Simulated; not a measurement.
Run report: HF, geometry relaxation

HF, computed with RKS PBE0-D4/def2-TZVP.

Figures and captions count atoms from 1; the log counts them from 0 in places.

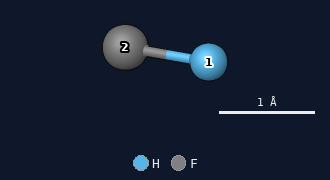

Figure 1. The structure as given in the input (ball-and-stick view, seen at a tilt; atoms are numbered from 1 in the order of the input).

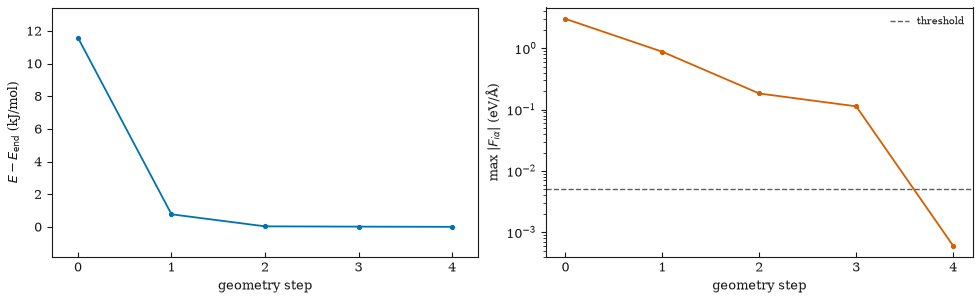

Figure 2. Progress of the relaxation, step by step (the first geometry is step 0 here and step 1 in the log).

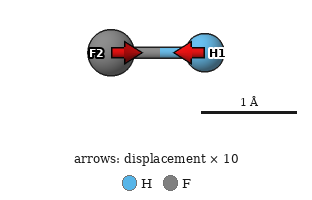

Figure 3. The starting structure with the displacements as red arrows, magnified 10 times (ball-and-stick view, seen on its broad side). The two geometries are laid on each other by the best rigid fit. The largest moves after the best rigid fit, 0.034 Å, are those of H1 and F2. By element the largest moves are F 0.034 Å, H 0.034 Å. Distances before and after: H1–F2 0.988 → 0.920 Å. Over 4 geometry steps the energy falls by 11.6 kJ/mol. The largest force component goes from 3 to 0.0006 eV/Å. (Atoms are counted from 1 in the order of the input.)

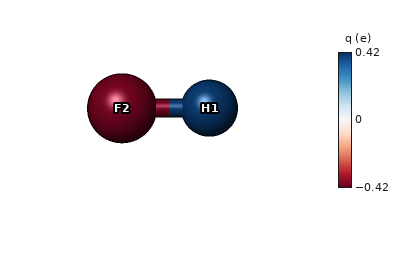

Figure 4. Mulliken charges, as the colour of each atom (ball-and-stick view, seen on its broad side; atoms are numbered from 1 in the order of the input; Mulliken charges depend strongly on the basis). By element: H +0.40 and F −0.40 e.

These pictures come from the run below.

## Input
```yaml
crystal:
  periodic: [false, false, false]
  atoms:
    - {symbol: H, position_ang: [1.110135, -1.457049, -1.544107]}
    - {symbol: F, position_ang: [1.429821, -1.291778, -2.464400]}
basis:
  gaussian: {orbitals: def2-TZVP}
hamiltonian: {xc: pbe0, dispersion: d4}
relax: {f_tol: 0.005, max_steps: 200}
```

Run as:
```bash
dft run in.yaml --threads 8 --pin off --events-out ev --progress --plain --max-ram 19148MiB
```

## The program's output
```
Functional definition: PBE0
  name "PBE0"
  cite "Adamo & Barone, J. Chem. Phys. 110, 6158 (1999) doi:10.1063/1.478522"
  cite "Perdew, Burke & Ernzerhof, Phys. Rev. Lett. 77, 3865 (1996) doi:10.1103/PhysRevLett.77.3865"
  parent pbe
  parameter a = 0.25
  parameter kappa = 0.804
  parameter beta = 0.06672455060314922
  exchange = (1 - a)*pbe_x(kappa = kappa, mu = beta*pi^2/3) + a*exact_x
  correlation = pbe_c(beta = beta)
200 factors; their error is unknown
mean field evaluation 1: about -2730.2723 eV, gradient 3.1e1 eV
mean field evaluation 2: about -2728.6971 eV, gradient 4.8e1 eV
mean field evaluation 4: about -2731.6692 eV, gradient 1.6e-1 eV
mean field evaluation 8: about -2731.6817 eV, gradient 1.6e-3 eV
mean field -2731.68169271 eV, -100.3874506069 hartree, gradient 6.9e-6 eV, S^2 0.000000; 0 other end points of the search recorded, 0 dependent functions left out
the calculation of the forces begins
reference -2731.68170196 eV, -100.3874509466 hartree; 5, 5 occupied and 32, 32 virtual orbitals, 200 factors
relax step   1: F+E_penalty+E_count = -2731.68322832 eV  Δ(F+E_penalty+E_count) = +0.000e0 eV  max|allowed force component| = 3.027e0 eV/Å  Δτ_max = 0.0000 Å  (21 SCF iters, accepted)
these checks for a lower state are left out or cut short: starts, cluster_reference, orbital_swaps, neighbouring_geometries, increment
200 factors; their error is unknown
mean field evaluation 16: about -2731.7937 eV, gradient 1.8e-1 eV
mean field -2731.79373988 eV, -100.3915682642 hartree, gradient 2.5e-5 eV, S^2 0.000000; 0 other end points of the search recorded, 0 dependent functions left out
the calculation of the forces begins
reference -2731.79374856 eV, -100.3915685831 hartree; 5, 5 occupied and 32, 32 virtual orbitals, 200 factors
relax step   2: F+E_penalty+E_count = -2731.79525858 eV  Δ(F+E_penalty+E_count) = -1.120e-1 eV  max|allowed force component| = 8.797e-1 eV/Å  Δτ_max = 0.0258 Å  (24 SCF iters, accepted)
these checks for a lower state are left out or cut short: starts, cluster_reference, orbital_swaps, neighbouring_geometries, increment
200 factors; their error is unknown
mean field -2731.80138624 eV, -100.3918492627 hartree, gradient 2.5e-5 eV, S^2 0.000000; 0 other end points of the search recorded, 0 dependent functions left out
the calculation of the forces begins
reference -2731.80139463 eV, -100.3918495710 hartree; 5, 5 occupied and 32, 32 virtual orbitals, 200 factors
relax step   3: F+E_penalty+E_count = -2731.80289848 eV  Δ(F+E_penalty+E_count) = -7.640e-3 eV  max|allowed force component| = 1.835e-1 eV/Å  Δτ_max = 0.0099 Å  (24 SCF iters, accepted)
these checks for a lower state are left out or cut short: starts, cluster_reference, orbital_swaps, neighbouring_geometries, increment
200 factors; their error is unknown
mean field evaluation 32: about -2731.8015 eV, gradient 1.9e-1 eV
mean field -2731.80157623 eV, -100.3918562447 hartree, gradient 2.5e-5 eV, S^2 0.000000; 0 other end points of the search recorded, 0 dependent functions left out
the calculation of the forces begins
reference -2731.80158469 eV, -100.3918565558 hartree; 5, 5 occupied and 32, 32 virtual orbitals, 200 factors
relax step   4: F+E_penalty+E_count = -2731.80309018 eV  Δ(F+E_penalty+E_count) = -1.917e-4 eV  max|allowed force component| = 1.133e-1 eV/Å  Δτ_max = 0.0026 Å  (25 SCF iters, accepted)
these checks for a lower state are left out or cut short: starts, cluster_reference, orbital_swaps, neighbouring_geometries, increment
200 factors; their error is unknown
mean field -2731.80169996 eV, -100.3918607919 hartree, gradient 2.5e-5 eV, S^2 0.000000; 0 other end points of the search recorded, 0 dependent functions left out
the calculation of the forces begins
reference -2731.80170840 eV, -100.3918611019 hartree; 5, 5 occupied and 32, 32 virtual orbitals, 200 factors
relax step   5: F+E_penalty+E_count = -2731.80321326 eV  Δ(F+E_penalty+E_count) = -1.231e-4 eV  max|allowed force component| = 6.027e-4 eV/Å  Δτ_max = 0.0010 Å  (25 SCF iters, accepted)
200 factors; their error is unknown
mean field evaluation 64: about -2731.8017 eV, gradient 6.9e-6 eV
mean field -2731.80169996 eV, -100.3918607919 hartree, gradient 2.5e-5 eV, S^2 0.000000; 1 other end points of the search recorded, 0 dependent functions left out
the calculation of the forces begins
reference -2731.80170840 eV, -100.3918611019 hartree; 5, 5 occupied and 32, 32 virtual orbitals, 200 factors
Total energy: -2731.80322170 eV, -100.3919167146 hartree
Atom 0 at     1.121150    -1.451355    -1.575815 Å, force     0.000209     0.000108    -0.000603 eV/Å
Atom 1 at     1.418806    -1.297472    -2.432692 Å, force    -0.000209    -0.000108     0.000603 eV/Å
Dipole moment:    -0.129675    -0.067039     0.373300 e Å
```

## Trajectory as extended XYZ (Å, eV, eV/Å), 5 frames, from step=1 to step=5
```
2
Properties=species:S:1:pos:R:3:forces:R:3 step=1 energy=-2731.68323
H     1.1101   -1.4570   -1.5441    1.0515   0.5436  -3.0270
F     1.4298   -1.2918   -2.4644   -1.0515  -0.5436   3.0270
2
Properties=species:S:1:pos:R:3:forces:R:3 step=2 energy=-2731.79526
H     1.1185   -1.4527   -1.5681    0.3056   0.1580  -0.8797
F     1.4215   -1.2961   -2.4404   -0.3056  -0.1580   0.8797
2
Properties=species:S:1:pos:R:3:forces:R:3 step=3 energy=-2731.80290
H     1.1217   -1.4511   -1.5773   -0.0637  -0.0330   0.1835
F     1.4183   -1.2977   -2.4312    0.0637   0.0330  -0.1835
2
Properties=species:S:1:pos:R:3:forces:R:3 step=4 energy=-2731.80309
H     1.1208   -1.4515   -1.5749    0.0394   0.0203  -0.1133
F     1.4191   -1.2973   -2.4336   -0.0394  -0.0203   0.1133
2
Properties=species:S:1:pos:R:3:forces:R:3 step=5 energy=-2731.80321
H     1.1212   -1.4514   -1.5758    0.0002   0.0001  -0.0006
F     1.4188   -1.2975   -2.4327   -0.0002  -0.0001   0.0006
```

## Results in brief

| quantity | value |
| --- | --- |
| outcome | converged |
| total energy | −2731.8032 eV |
| mean-field energy | −2731.8017 eV |
| dispersion energy | −0.0015 eV |
| SCF solution under orbital rotations | stable |
| largest force (length of the vector) at the end | 0.001 eV/Å |
| dipole moment | 1.93 D |
| hardware | 8 threads of Intel Xeon, 31 GiB of memory available, shared host |
| peak memory | 0.55 GiB |

Timing: the PBE0-D4/def2-TZVP relaxation behind this (2 atoms in its input) needed 0.3 s (wall time) on 8 threads of Intel Xeon 6975P-C. The machine was shared, and the program was a development build.
